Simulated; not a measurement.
**WN2 (quintet): from a generated start to a stationary point**

Where does this start of WN2 (quintet) end when it is relaxed?

Computed with an electronic-structure code, Gaussian basis. Level: UKS PBE0/def2-TZVP.

### Step 1. Where the work starts

3 atoms, charge 0, spin multiplicity 5.

Atoms are counted from 1 here; the program's logs count them from 0.

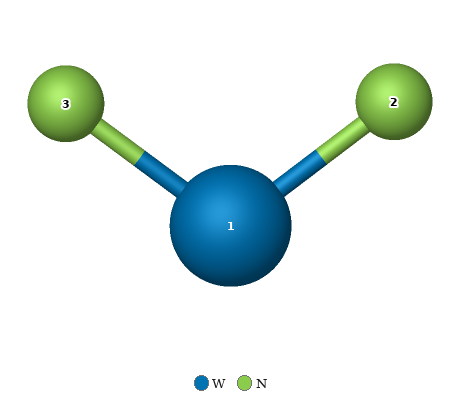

The starting geometry (tungsten blue, nitrogen green); atoms are numbered from 1 in the order of the file.

The start was built by rule and, where that kept it together, relaxed with GFN2-xTB. Sticks and bond lists go by distance. No spin-orbit coupling is included. Elements past krypton take def2 core potentials. 

### Step 2. The run

File in.yaml:

```yaml
crystal:
  periodic: [false, false, false]
  atoms:
    - {symbol: W, position_ang: [0.000000, 0.000000, -0.171370]}
    - {symbol: N, position_ang: [0.000000, 1.728000, 1.124630]}
    - {symbol: N, position_ang: [0.000000, -1.728000, 1.124630]}
basis:
  gaussian: {orbitals: def2-TZVP}
magnetization: {spin_polarized: true, initial_magnetization: 4}
hamiltonian: {xc: pbe0}
relax: {f_tol: 0.004, max_steps: 80}
```

Launch:

```
$ dft run in.yaml --threads 1 --pin off --events-out ev --progress --plain --max-ram 2176MiB
```

What it wrote (excerpt; [...] marks lines left out):

```text
Functional definition: PBE0
  name "PBE0"
  cite "Adamo & Barone, J. Chem. Phys. 110, 6158 (1999) doi:10.1063/1.478522"
  cite "Perdew, Burke & Ernzerhof, Phys. Rev. Lett. 77, 3865 (1996) doi:10.1103/PhysRevLett.77.3865"
  parent pbe
[...]
710 factors; their error is unknown
[...]
mean field -4794.43257431 eV, -176.1921473229 hartree, gradient 1.0e-5 eV, S^2 7.406975; 19 other end points of the search recorded, 0 dependent functions left out
[...]
reference -4794.43260156 eV, -176.1921483243 hartree; 16, 12 occupied and 86, 90 virtual orbitals, 710 factors
WARN: the results are in doubt because the forces break the atoms' symmetry
relax step   1: F+E_penalty+E_count = -4794.43257431 eV  Δ(F+E_penalty+E_count) = +0.000e0 eV  max|allowed force component| = 4.242e0 eV/Å  Δτ_max = 0.0000 Å  (851 SCF iters, accepted)
[...]
relax step   6: F+E_penalty+E_count = -4797.45650458 eV  Δ(F+E_penalty+E_count) = -3.676e-4 eV  max|allowed force component| = 1.615e-2 eV/Å  Δτ_max = 0.0073 Å  (53 SCF iters, accepted)
[...]
relax step   7: F+E_penalty+E_count = -4797.45651133 eV  Δ(F+E_penalty+E_count) = -6.758e-6 eV  max|allowed force component| = 5.159e-4 eV/Å  Δτ_max = 0.0010 Å  (55 SCF iters, accepted)
710 factors; their error is unknown
[...]
mean field -4797.45651133 eV, -176.3032749587 hartree, gradient 2.6e-5 eV, S^2 6.026105; 3 other end points of the search recorded, 0 dependent functions left out
[...]
reference -4797.45654014 eV, -176.3032760175 hartree; 16, 12 occupied and 86, 90 virtual orbitals, 710 factors
Total energy: -4797.45654014 eV, -176.3032760175 hartree
Atom 0 at    -0.000000     0.136934    -0.054447 Å, force    -0.000000     0.000142    -0.000404 eV/Å
Atom 1 at     0.000000     1.399199     1.023982 Å, force     0.000000     0.000374     0.000163 eV/Å
Atom 2 at     0.000000    -1.536133     1.108354 Å, force    -0.000000    -0.000516     0.000241 eV/Å
Dipole moment:    -0.000000    -0.144155    -0.863553 e Å
```

Run time: 51 s. Hardware: 1 thread of AMD EPYC 9R45, shared host; peak memory 0.29 GiB.

Relaxation path: (the energy doesn't fall at every step)

```tsv
step	energy from step 1 (eV)	largest force component (eV/Å)
1	0.0000	4.2415
2	-2.5551	4.7045
3	-0.6372	19.8269
4	-2.9804	1.2792
5	-3.0236	0.0607
6	-3.0239	0.0161
7	-3.0239	0.0005
```

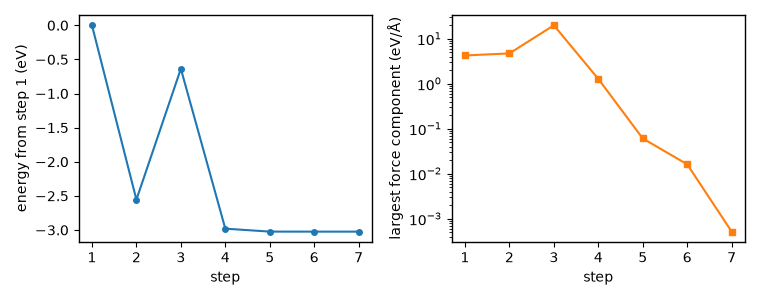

Energy and force, step by step.

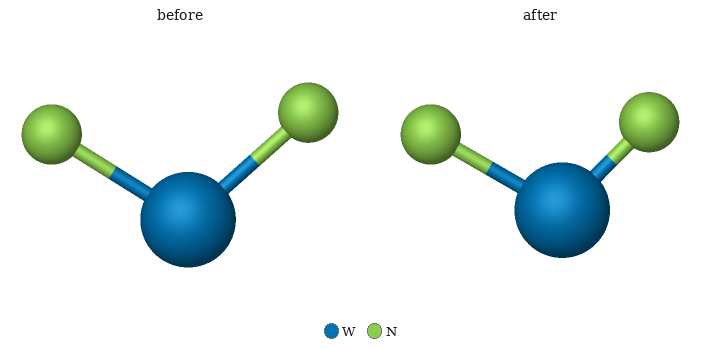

Before and after, at one scale.

Bonds that changed most:

```tsv
bond	before (Å)	after (Å)	change (Å)
W1–N2	2.160	1.660	-0.500
W1–N3	2.160	2.037	-0.123
```

Mulliken charges at the end point, from the report:

```tsv
atom	value (e)
W1	0.67
N2	-0.36
N3	-0.31
```

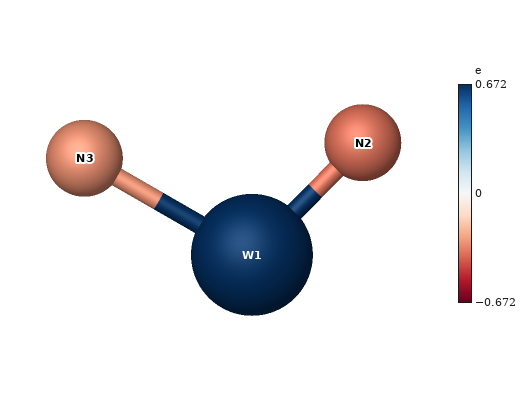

Mulliken charges at the end point, from the report, as colours on the atoms.

At the end: Bond lengths: W1–N2 1.660 Å, W1–N3 2.037 Å. Angles: N2–W1–N3 104.7°.

### Step 3. What came out

```
                  quantity          value
                     steps              7
             energy gained       3.024 eV
shift from the start (rms)        0.250 Å
              total energy  -4797.4565 eV
             dipole moment         4.21 D
                      ⟨S²⟩          6.026
```

In words: The bonds of the start are those of the end. W1–N2 went from 2.160 to 1.660 Å. No vibrations were run, so this is a stationary point, not a proven minimum, and this spin need not be the ground state's.
